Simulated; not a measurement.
**Preparing BaSnF6 (R-3) as a host crystal**

Aim: the runs on the perfect crystal BaSnF6 (R-3) that a defect calculation needs first.

Program: an electronic-structure code. Level of theory: plane-wave PAW DFT, PBEsol; relaxation of the defect-free supercell from random displacements, a test of the host's stability. Results are calculated unless marked as measured.

### Step 1. The starting structure

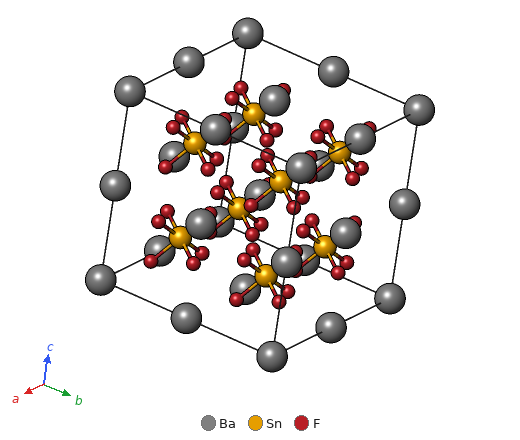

The starting structure, seen from a free direction (barium grey, tin orange, fluorine red). Some periodic images of atoms are drawn too.

The cell holds 64 atoms: 8 Ba, 8 Sn and 48 F. Cell: a = 9.874 Å, b = 9.874 Å, c = 9.874 Å, α = 97.5°, β = 97.5°, γ = 97.5°.

### Step 2. Defect free supercell relaxed from displaced atoms

The input displaces the atoms at random before the relaxation, so that it can leave a symmetric saddle if there is one.

Input file pristine.rattled/input.yaml:

```yaml
crystal:
  lattice:
    - [7.421030553, 4.2845339543, 4.9054412617]
    - [-7.421030553, 4.2845339543, 4.9054412617]
    - [0.0, -8.569068008, 4.9054411749]
  atoms:
    - { symbol: Ba, position: [0.0, 0.0, 0.0] }
    - { symbol: Sn, position: [0.25, 0.25, 0.25] }
    - { symbol: F, position: [0.1293100952, 0.0851092702, 0.2842748916] }
    - { symbol: F, position: [0.2842748916, 0.1293100952, 0.0851092702] }
    - { symbol: F, position: [0.4148907298, 0.2157251084, 0.3706899048] }
    - { symbol: F, position: [0.2157251084, 0.3706899048, 0.4148907298] }
    - { symbol: F, position: [0.3706899048, 0.4148907298, 0.2157251084] }
    - { symbol: F, position: [0.0851092702, 0.2842748916, 0.1293100952] }
    - { symbol: Ba, position: [0.0, 0.0, 0.5] }
    - { symbol: Sn, position: [0.25, 0.25, 0.75] }
    - { symbol: F, position: [0.1293100952, 0.0851092702, 0.7842748916] }
    - { symbol: F, position: [0.2842748916, 0.1293100952, 0.5851092702] }
    - { symbol: F, position: [0.4148907298, 0.2157251084, 0.8706899048] }
    - { symbol: F, position: [0.2157251084, 0.3706899048, 0.9148907298] }
    - { symbol: F, position: [0.3706899048, 0.4148907298, 0.7157251084] }
    - { symbol: F, position: [0.0851092702, 0.2842748916, 0.6293100952] }
    - { symbol: Ba, position: [0.0, 0.5, 0.0] }
    - { symbol: Sn, position: [0.25, 0.75, 0.25] }
    - { symbol: F, position: [0.1293100952, 0.5851092702, 0.2842748916] }
    - { symbol: F, position: [0.2842748916, 0.6293100952, 0.0851092702] }
    - { symbol: F, position: [0.4148907298, 0.7157251084, 0.3706899048] }
    - { symbol: F, position: [0.2157251084, 0.8706899048, 0.4148907298] }
    - { symbol: F, position: [0.3706899048, 0.9148907298, 0.2157251084] }
    - { symbol: F, position: [0.0851092702, 0.7842748916, 0.1293100952] }
    - { symbol: Ba, position: [0.0, 0.5, 0.5] }
    - { symbol: Sn, position: [0.25, 0.75, 0.75] }
    - { symbol: F, position: [0.1293100952, 0.5851092702, 0.7842748916] }
    - { symbol: F, position: [0.2842748916, 0.6293100952, 0.5851092702] }
    - { symbol: F, position: [0.4148907298, 0.7157251084, 0.8706899048] }
    - { symbol: F, position: [0.2157251084, 0.8706899048, 0.9148907298] }
    - { symbol: F, position: [0.3706899048, 0.9148907298, 0.7157251084] }
    - { symbol: F, position: [0.0851092702, 0.7842748916, 0.6293100952] }
    - { symbol: Ba, position: [0.5, 0.0, 0.0] }
    - { symbol: Sn, position: [0.75, 0.25, 0.25] }
    - { symbol: F, position: [0.6293100952, 0.0851092702, 0.2842748916] }
    - { symbol: F, position: [0.7842748916, 0.1293100952, 0.0851092702] }
    - { symbol: F, position: [0.9148907298, 0.2157251084, 0.3706899048] }
    - { symbol: F, position: [0.7157251084, 0.3706899048, 0.4148907298] }
    - { symbol: F, position: [0.8706899048, 0.4148907298, 0.2157251084] }
    - { symbol: F, position: [0.5851092702, 0.2842748916, 0.1293100952] }
    - { symbol: Ba, position: [0.5, 0.0, 0.5] }
    - { symbol: Sn, position: [0.75, 0.25, 0.75] }
    - { symbol: F, position: [0.6293100952, 0.0851092702, 0.7842748916] }
    - { symbol: F, position: [0.7842748916, 0.1293100952, 0.5851092702] }
    - { symbol: F, position: [0.9148907298, 0.2157251084, 0.8706899048] }
    - { symbol: F, position: [0.7157251084, 0.3706899048, 0.9148907298] }
    - { symbol: F, position: [0.8706899048, 0.4148907298, 0.7157251084] }
    - { symbol: F, position: [0.5851092702, 0.2842748916, 0.6293100952] }
    - { symbol: Ba, position: [0.5, 0.5, 0.0] }
    - { symbol: Sn, position: [0.75, 0.75, 0.25] }
    - { symbol: F, position: [0.6293100952, 0.5851092702, 0.2842748916] }
    - { symbol: F, position: [0.7842748916, 0.6293100952, 0.0851092702] }
    - { symbol: F, position: [0.9148907298, 0.7157251084, 0.3706899048] }
    - { symbol: F, position: [0.7157251084, 0.8706899048, 0.4148907298] }
    - { symbol: F, position: [0.8706899048, 0.9148907298, 0.2157251084] }
    - { symbol: F, position: [0.5851092702, 0.7842748916, 0.1293100952] }
    - { symbol: Ba, position: [0.5, 0.5, 0.5] }
    - { symbol: Sn, position: [0.75, 0.75, 0.75] }
    - { symbol: F, position: [0.6293100952, 0.5851092702, 0.7842748916] }
    - { symbol: F, position: [0.7842748916, 0.6293100952, 0.5851092702] }
    - { symbol: F, position: [0.9148907298, 0.7157251084, 0.8706899048] }
    - { symbol: F, position: [0.7157251084, 0.8706899048, 0.9148907298] }
    - { symbol: F, position: [0.8706899048, 0.9148907298, 0.7157251084] }
    - { symbol: F, position: [0.5851092702, 0.7842748916, 0.6293100952] }
basis:
  ecutwfc: 420
  xc_grid: 2
hamiltonian:
  xc: pbesol
kpoints:
  mp_grid: { grid: [1, 1, 1] }
scf:
  occupations: { method: fermi_dirac, width: 0.01 }
  max_iter: 80
output:
  forces: true
relax:
  f_tol: 0.01
  max_steps: 120
  random_displacement: { amplitude: 0.08, seed: 8115 }
checkpoint:
  write: "../pristine.rattled.run"
  compress: false
  write_wavefunctions: false
  write_every: 100000
```

Launch:

```sh
$ dft run input.yaml --threads 4 --pin off --max-ram 7536MiB --backend cpu --events-out ev --progress --plain --runs-dir out
```

Numbers of over 12 decimals in the logs are rounded to 6 here.

Output:

```text
[... repeated set-up lines and file paths are left out, and long positions are rounded to six places ...]
Engine: dft, aarch64-unknown-linux-gnu
Pseudopotentials: kind: paw
Pseudopotential: Ba, paw, valence charge 10, recommended cutoff 420 eV (normal), Ba.paw
Pseudopotential: Sn, paw, valence charge 14, recommended cutoff 420 eV (normal), Sn.paw
Pseudopotential: F, paw, valence charge 7, recommended cutoff 420 eV (normal), F.paw
Functional definition: PBEsol
  exchange = pbesol_x
  correlation = pbesol_c
Crystal: 64 atoms, lattice volume = 935.830 Å³
Basis set: ecut = 420 eV, 18341 PW (Γ), exchange–correlation on 144×144×144 points (8 copies of the dense FFT grid, shifted against one another)
Bands: 328, of which v1, the nominal top of the filled ones, is band 264 counted from 1 (263 counted from 0)
Symmetry: 1 space group operations
k-points: 1
Non-local potential: Ba, projectors of the file, l = 0: 3, l = 1: 2, l = 2: 2, l = 3: 2
Non-local potential: Sn, projectors of the file, l = 0: 2, l = 1: 2, l = 2: 2, l = 3: 2
Non-local potential: F, projectors of the file, l = 0: 2, l = 1: 2, l = 2: 1
PAW form: soft (Blöchl's): semilocal exchange-correlation on the pseudo side does not see the compensation charge
PAW frozen core: Ba, regenerated for the run's functional, and the local potential with it (the file was generated under x = pbe(κ = 0.804, μ = 0.219515), c = pbe(β = 0.066725))
PAW frozen core: Sn, regenerated for the run's functional, and the local potential with it (the file was generated under x = pbe(κ = 0.804, μ = 0.219515), c = pbe(β = 0.066725))
PAW frozen core: F, regenerated for the run's functional, and the local potential with it (the file was generated under x = pbe(κ = 0.804, μ = 0.219515), c = pbe(β = 0.066725))
PAW one-centre angular grid: Ba, 194 points (default); XC on 64 Gauss nodes
PAW one-centre angular grid: Sn, 590 points (default); XC on 64 Gauss nodes
PAW one-centre angular grid: F, 110 points (default); XC on 64 Gauss nodes
Initial density: superposition of atomic densities (neutral atoms: chi_scale 0, normalization atom), corrected by the library's trained network
Initial wavefunctions: pseudopotential atomic-orbital guess
Functional: x = pbesol(κ = 0.804, μ = 0.123457), c = pbesol(β = 0.046)
SCF iter   1: F=—  HF=-132981.668110 eV  |F-HF|=—  |Δ(HF+E_count)|=         —  Δρ=1.41e-2  dr2=1.18e0  ethr=1.77e-3  ⟨swp⟩=7.0  Hψ=1516  notcnv=0  defer=45
preconditioner: auto → Resta (q_TF=auto, 2.480 Å⁻¹)  ε∞=3.3  [insulator: Δε(μ)=4.479 eV  Ē_g=18.247 eV  σ=0.010 eV  W_gap=1.00  n_scr=224 (ndim 8)  ℏωp=27.9 eV  f_vac=0.066  D(μ)=0.00/eV (n_scr^D=0)  ε∞_Penn≈3.3]
SCF iter   2: F=—  HF=-132981.331068 eV  |F-HF|=—  |Δ(HF+E_count)|=   3.37e-1  Δρ=2.43e-3  dr2=1.98e-2  ethr=2.24e-4  ⟨swp⟩=2.0  Hψ=596  notcnv=0  defer=56
SCF iter   3: F=—  HF=-132981.328837 eV  |F-HF|=—  |Δ(HF+E_count)|=   2.23e-3  Δρ=8.35e-4  dr2=4.32e-3  ethr=3.74e-6  ⟨swp⟩=2.0  Hψ=510  notcnv=0  defer=56
SCF iter   4: F=—  HF=-132981.330611 eV  |F-HF|=—  |Δ(HF+E_count)|=   1.77e-3  Δρ=3.08e-4  dr2=5.72e-4  ethr=8.18e-7  ⟨swp⟩=2.0  Hψ=488  notcnv=0  defer=56
SCF iter   5: F=—  HF=-132981.332101 eV  |F-HF|=—  |Δ(HF+E_count)|=   1.49e-3  Δρ=1.06e-4  dr2=7.14e-5  ethr=1.08e-7  ⟨swp⟩=2.0  Hψ=528  notcnv=0  defer=56
SCF iter   6: F=—  HF=-132981.332143 eV  |F-HF|=—  |Δ(HF+E_count)|=   4.19e-5  Δρ=2.25e-5  dr2=4.14e-6  ethr=1.35e-8  ⟨swp⟩=2.0  Hψ=527  notcnv=0  defer=56
SCF iter   7: F=-132981.332149 eV  HF=-132981.332150 eV  |F-HF|=1.21e-6  |Δ(HF+E_count)|=   7.36e-6  Δρ=1.93e-5  dr2=2.18e-6  ethr=4.73e-10  ⟨swp⟩=5.0  Hψ=1222  notcnv=0
SCF 1 converged in 7 iterations: F = -132981.332149 eV  dr2 = 2.18e-6
  greatest PAW one-centre occupation: 0.998 electrons in one spin orbital (limit 2), on the Sn atom at site 33 (counted from 0), in its partial waves of l = 2
relax step   1: F+E_penalty+E_count = -132981.33214886 eV  Δ(F+E_penalty+E_count) = +0.000e0 eV  max|allowed force component| = 4.004e0 eV/Å  Δτ_max = 0.0000 Å  (7 SCF iters, dr2 threshold 2.50e-6 eV, accepted)
[... the SCF cycles and remarks between the steps are left out from here to the last step ...]
relax step   2: F+E_penalty+E_count = -132983.28869731 eV  Δ(F+E_penalty+E_count) = -1.957e0 eV  max|allowed force component| = 1.316e0 eV/Å  Δτ_max = 0.1977 Å  (7 SCF iters, dr2 threshold 1.00e-4 eV, accepted)
relax step   3: F+E_penalty+E_count = -132983.79838870 eV  Δ(F+E_penalty+E_count) = -5.097e-1 eV  max|allowed force component| = 3.111e-2 eV/Å  Δτ_max = 0.1388 Å  (6 SCF iters, dr2 threshold 1.00e-4 eV, accepted)
relax step   4: F+E_penalty+E_count = -132983.79840865 eV  Δ(F+E_penalty+E_count) = -1.995e-5 eV  max|allowed force component| = 3.207e-2 eV/Å  Δτ_max = 0.0000 Å  (5 SCF iters, accepted)
SCF iter   1: F=—  HF=-132983.803847 eV  |F-HF|=—  |Δ(HF+E_count)|=         —  Δρ=2.08e-3  dr2=1.39e-2  ethr=5.02e-5  ⟨swp⟩=3.0  Hψ=634  notcnv=0  defer=56
SCF iter   2: F=—  HF=-132983.799597 eV  |F-HF|=—  |Δ(HF+E_count)|=   4.25e-3  Δρ=9.12e-4  dr2=2.24e-3  ethr=2.63e-6  ⟨swp⟩=3.0  Hψ=640  notcnv=0  defer=56
SCF iter   3: F=—  HF=-132983.799244 eV  |F-HF|=—  |Δ(HF+E_count)|=   3.52e-4  Δρ=1.94e-4  dr2=1.56e-4  ethr=4.24e-7  ⟨swp⟩=2.0  Hψ=536  notcnv=0  defer=56
SCF iter   4: F=—  HF=-132983.799260 eV  |F-HF|=—  |Δ(HF+E_count)|=   1.58e-5  Δρ=7.83e-5  dr2=3.22e-5  ethr=2.96e-8  ⟨swp⟩=3.0  Hψ=527  notcnv=0  defer=56
SCF iter   5: F=—  HF=-132983.800866 eV  |F-HF|=—  |Δ(HF+E_count)|=   1.61e-3  Δρ=2.33e-5  dr2=4.21e-6  ethr=6.11e-9  ⟨swp⟩=3.0  Hψ=415  notcnv=0  defer=56
SCF iter   6: F=—  HF=-132983.800866 eV  |F-HF|=—  |Δ(HF+E_count)|=   5.41e-7  Δρ=5.57e-6  dr2=2.57e-7  ethr=7.97e-10  ⟨swp⟩=3.0  Hψ=677  notcnv=0  defer=56
SCF iter   7: F=-132983.800866 eV  HF=-132983.800866 eV  |F-HF|=6.28e-8  |Δ(HF+E_count)|=   8.29e-8  Δρ=4.03e-6  dr2=9.72e-8  ethr=1.89e-11  ⟨swp⟩=5.0  Hψ=1243  notcnv=0
SCF 5 converged in 7 iterations: F = -132983.800866 eV  dr2 = 9.72e-8
relax step   5: F+E_penalty+E_count = -132983.80086609 eV  Δ(F+E_penalty+E_count) = -2.457e-3 eV  max|allowed force component| = 2.021e-3 eV/Å  Δτ_max = 0.0179 Å  (7 SCF iters, accepted)
SCF converged after 7 iterations
Free energy (F): -132983.800866 eV
Harris-Foulkes:  -132983.800866 eV  (|F-HF|=6.28e-8)
Internal energy: -132983.800866 eV  (E = F + TS)
E sigma→0 (E₀):  -132983.800866 eV
Fermi energy:    5.935499 eV
--- Per-component energies (eV) ---
  E_band       = -2805.280318
  E_kinetic    = 12753.488152
  E_local      = -40173.413289  (includes V_loc(G=0)·N_el)
  E_nonlocal   = 3789.099661
  E_hartree    = 16987.631907
  E_xc         = -8112.799113
  E_vxc        = -6695.896442  (∫ρ·V_xc dr)
  E_paw        = -83043.751804  (= ΣΔE_a)
  E_vpaw       = -6453.925283  (= ΣTr[D̂ρ^β])
  E_aug_tail   = 0.097364  (compensation charges beyond the density's cutoff)
  E_ewald      = -35189.681173
  E_core_change = 5.527430  (= ΣΔE_core)
  E_smearing   = -0.000000  (= −TS)
  E_closure    = -0.000000  (closes the sum)
  Σ components = -132983.800866   (vs F -132983.800866, Δ=0.00e0)
--- Forces (eV/Å), atoms counted from 1 ---
  atom   1  Ba     0.00049736     0.00043154     0.00001294
  atom   2  Sn    -0.00060313    -0.00130630     0.00130947
  atom   3  F     -0.00012710    -0.00075064    -0.00019889
  atom   4  F     -0.00100594    -0.00045395    -0.00005819
  atom   5  F     -0.00110883    -0.00161253     0.00042181
  atom   6  F     -0.00070222    -0.00104265    -0.00088232
  atom   7  F     -0.00090519    -0.00108951     0.00027586
  atom   8  F     -0.00019668    -0.00084880    -0.00078492
  atom   9  Ba     0.00013565    -0.00054565     0.00041215
  atom  10  Sn    -0.00014828    -0.00036529    -0.00158911
  atom  11  F      0.00096405    -0.00029680     0.00082930
  atom  12  F      0.00056713    -0.00117524     0.00030841
  atom  13  F      0.00061999    -0.00007932     0.00093694
  atom  14  F      0.00000599    -0.00105864     0.00055246
  atom  15  F      0.00043529    -0.00004729    -0.00061350
  atom  16  F      0.00013843    -0.00088223     0.00014630
  atom  17  Ba     0.00002230    -0.00041700    -0.00037274
  atom  18  Sn     0.00114561    -0.00042623    -0.00050798
  atom  19  F      0.00093198     0.00198816    -0.00006864
  atom  20  F      0.00027149     0.00083317    -0.00035858
  atom  21  F      0.00155695     0.00051771    -0.00020553
  atom  22  F      0.00135349    -0.00008857     0.00027476
  atom  23  F     -0.00084682     0.00003509    -0.00023131
  atom  24  F     -0.00040186    -0.00011905    -0.00058643
  atom  25  Ba    -0.00006930     0.00055676     0.00023552
  atom  26  Sn     0.00021978     0.00166532     0.00003657
  atom  27  F      0.00051939    -0.00090932    -0.00103323
  atom  28  F     -0.00094033     0.00023701    -0.00032332
  atom  29  F     -0.00015286     0.00011736    -0.00069930
  atom  30  F     -0.00001869    -0.00006501     0.00038550
  atom  31  F      0.00074577    -0.00021360    -0.00014868
  atom  32  F     -0.00135992    -0.00049263    -0.00013221
  atom  33  Ba    -0.00002433    -0.00049945    -0.00102418
  atom  34  Sn    -0.00129054    -0.00097956     0.00046905
  atom  35  F     -0.00061878     0.00097980    -0.00009571
  atom  36  F     -0.00139878     0.00048045    -0.00025314
  atom  37  F     -0.00026934     0.00067843    -0.00045731
  atom  38  F     -0.00048547    -0.00006681     0.00089715
  atom  39  F     -0.00100651     0.00010856     0.00015740
  atom  40  F     -0.00074794     0.00087899     0.00025089
[...]
atom  53  F     -0.00000379     0.00011688     0.00113153
  atom  54  F     -0.00007681    -0.00077747    -0.00039261
  atom  55  F     -0.00121594    -0.00080680     0.00120229
  atom  56  F      0.00060228    -0.00013073    -0.00059701
  atom  57  Ba    -0.00012642    -0.00001843     0.00015909
  atom  58  Sn    -0.00148518     0.00040314     0.00019635
  atom  59  F      0.00057462    -0.00027158     0.00091609
  atom  60  F      0.00042471    -0.00000781    -0.00019580
  atom  61  F      0.00006331     0.00032854     0.00066418
  atom  62  F     -0.00028163    -0.00019590     0.00019188
  atom  63  F     -0.00068002     0.00043663    -0.00076671
  atom  64  F      0.00019281    -0.00040562    -0.00071859
  max |Σ_I F_I| component: 2.20e-5 eV/Å
--- Relaxed structure (5 steps of the walk, 5 accepted, 0 SCFs on fresh bases) ---
  F+E_penalty+E_count = -132983.80086609 eV   max|allowed force component| = 2.021e-3 eV/Å
  atoms:
    - { symbol: Ba, position: [0.000570, 8.70133521724785e-5, 0.000674] }
    - { symbol: Sn, position: [0.250719, 0.250053, 0.250573] }
    - { symbol: F, position: [0.129761, 0.085481, 0.284937] }
    - { symbol: F, position: [0.284963, 0.129156, 0.085894] }
    - { symbol: F, position: [0.415406, 0.215640, 0.371326] }
    - { symbol: F, position: [0.216535, 0.370996, 0.415259] }
    - { symbol: F, position: [0.371591, 0.414665, 0.216149] }
    - { symbol: F, position: [0.086084, 0.284531, 0.129794] }
    - { symbol: Ba, position: [0.000571, 7.351338435312993e-5, 0.500693] }
    - { symbol: Sn, position: [0.250593, 0.250163, 0.750609] }
    - { symbol: F, position: [0.129588, 0.085539, 0.784831] }
    - { symbol: F, position: [0.284944, 0.129377, 0.585905] }
    - { symbol: F, position: [0.415173, 0.215709, 0.871477] }
    - { symbol: F, position: [0.216222, 0.370990, 0.915269] }
    - { symbol: F, position: [0.371520, 0.414828, 0.716388] }
    - { symbol: F, position: [0.085996, 0.284634, 0.629744] }
    - { symbol: Ba, position: [0.000582, 0.500096, 0.000741] }
    - { symbol: Sn, position: [0.250516, 0.750157, 0.250775] }
    - { symbol: F, position: [0.129673, 0.585530, 0.285222] }
    - { symbol: F, position: [0.284888, 0.629212, 0.086190] }
    - { symbol: F, position: [0.415135, 0.715871, 0.371729] }
    - { symbol: F, position: [0.216091, 0.871088, 0.415340] }
    - { symbol: F, position: [0.371425, 0.914756, 0.216391] }
    - { symbol: F, position: [0.085908, 0.784429, 0.129816] }
    - { symbol: Ba, position: [0.000593, 0.500059, 0.500721] }
    - { symbol: Sn, position: [0.250587, 0.750098, 0.750722] }
    - { symbol: F, position: [0.129742, 0.585465, 0.785109] }
    - { symbol: F, position: [0.285052, 0.629193, 0.586162] }
    - { symbol: F, position: [0.415233, 0.715872, 0.871693] }
    - { symbol: F, position: [0.216111, 0.870985, 0.915287] }
    - { symbol: F, position: [0.371366, 0.914787, 0.716325] }
    - { symbol: F, position: [0.085958, 0.784313, 0.629734] }
    - { symbol: Ba, position: [0.500614, 8.967871826143226e-5, 0.000729] }
    - { symbol: Sn, position: [0.750646, 0.249958, 0.250739] }
    - { symbol: F, position: [0.629867, 0.085288, 0.285155] }
    - { symbol: F, position: [0.785074, 0.129072, 0.086147] }
    - { symbol: F, position: [0.915282, 0.215678, 0.371685] }
    - { symbol: F, position: [0.716228, 0.370874, 0.415320] }
    - { symbol: F, position: [0.871506, 0.414588, 0.216352] }
    - { symbol: F, position: [0.585982, 0.284195, 0.129821] }
    - { symbol: Ba, position: [0.500592, 0.000106, 0.500733] }
    - { symbol: Sn, position: [0.750491, 0.250078, 0.750811] }
    - { symbol: F, position: [0.629751, 0.085413, 0.785282] }
    - { symbol: F, position: [0.784957, 0.129145, 0.586266] }
    - { symbol: F, position: [0.915158, 0.215894, 0.871770] }
    - { symbol: F, position: [0.716041, 0.371003, 0.915366] }
    - { symbol: F, position: [0.871301, 0.414710, 0.716356] }
    - { symbol: F, position: [0.585821, 0.284214, 0.629811] }
    - { symbol: Ba, position: [0.500515, 0.500100, 0.000721] }
    - { symbol: Sn, position: [0.750532, 0.750086, 0.250731] }
    - { symbol: F, position: [0.629558, 0.585507, 0.285094] }
    - { symbol: F, position: [0.784757, 0.629102, 0.086091] }
    - { symbol: F, position: [0.915146, 0.715592, 0.371525] }
    - { symbol: F, position: [0.716362, 0.871007, 0.415424] }
    - { symbol: F, position: [0.871512, 0.914611, 0.216300] }
    - { symbol: F, position: [0.585905, 0.784546, 0.129928] }
    - { symbol: Ba, position: [0.500587, 0.500063, 0.500688] }
    - { symbol: Sn, position: [0.750590, 0.750024, 0.750718] }
    - { symbol: F, position: [0.629570, 0.585398, 0.784898] }
    - { symbol: F, position: [0.784917, 0.629219, 0.586021] }
    - { symbol: F, position: [0.915150, 0.715512, 0.871587] }
    - { symbol: F, position: [0.716257, 0.870837, 0.915404] }
    - { symbol: F, position: [0.871607, 0.914655, 0.716526] }
    - { symbol: F, position: [0.586025, 0.784585, 0.629882] }
```

Elapsed: 82 s, on 4 threads of Arm Neoverse N1, shared host; peak memory 1.2 GiB.

The steps of the relaxation:

```csv
step,energy less that of the first step (eV),largest force component (eV/Å)
1,0.0000,4.0037
2,-1.9565,1.3156
3,-2.4662,0.0311
4,-2.4663,0.0321
5,-2.4687,0.0020
```

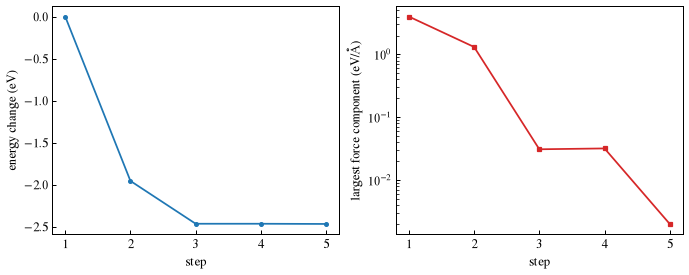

Energy and largest force along the relaxation.

The relaxation ends 39 meV an atom lower than the displaced start, with a largest force component of 0.0020 eV/Å.

### Step 3. Summary of results

| Item | Value |
| --- | --- |
| symmetric supercell less the displaced and relaxed one | 0.000 eV |

**Reading.** The energy fell by 2.469 eV from the randomly displaced start; against the sites as typed, F7 ends farthest off, by 0.01 Å, once the mean shift is taken out. The displaced cell ends within 0.01 eV of the symmetric one, so no lower structure shows in this supercell. All at zero temperature.

[Logs are printed without paths, hosts, clocks, repeated set-up lines and the standing remarks that a program may print on its own settings, such as how far it seeks lower states.]

[Hosts, paths, dates, database ids (printed as entryN), source tags and the programs' standing remarks are cut or masked in the printed files.]

[Runs of the host that timed out are not shown.]

[For some hosts the program warned that the k-mesh of the response run may be too coarse for force constants and the static dielectric constant; such warnings are not always shown.]
